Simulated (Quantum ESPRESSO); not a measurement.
# Neighbours in CuIr₂S₄, shell by shell

Cuproiridsite (CuIr₂S₄) (space group Fd3̄m, No. 227); a = 9.709 Å. Cell and atoms were relaxed with LDA in Quantum ESPRESSO.

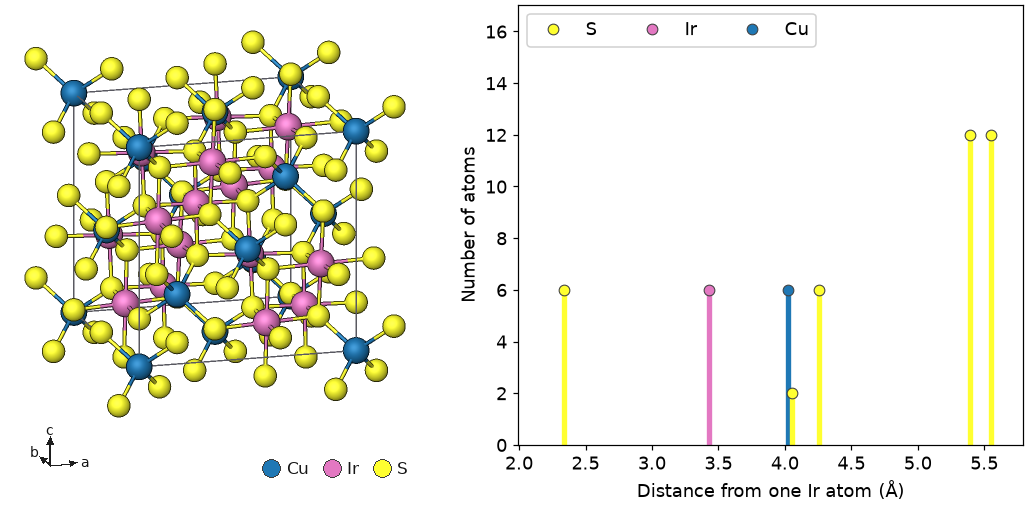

Counting outward from one Ir, the atoms come in shells: 6 S at 2.34 Å, 6 Ir at 3.43 Å, 6 Cu at 4.03 Å and 2 S at 4.05 Å. A pair distribution function has its peaks at these distances, each broadened by the atoms' motion. The nearest other Ir atoms lie 3.43 Å away, 1.47 times as far as the first shell.

```
distance (Å)  element  atoms
       2.342        S      6
       3.433       Ir      6
       4.025       Cu      6
       4.050        S      2
       4.258        S      6
       5.390        S     12
       5.547        S     12
```

Cost of the run (Quantum ESPRESSO's pw.x, cell relaxation, LDA, CuIr2S4, 14 atoms, k-mesh 4×4×4, cutoff 612.3 eV): 23 min of wall time on 4 MPI ranks of Arm Neoverse V2, shared host.

[This study's Quantum ESPRESSO runs used version 7.5.]
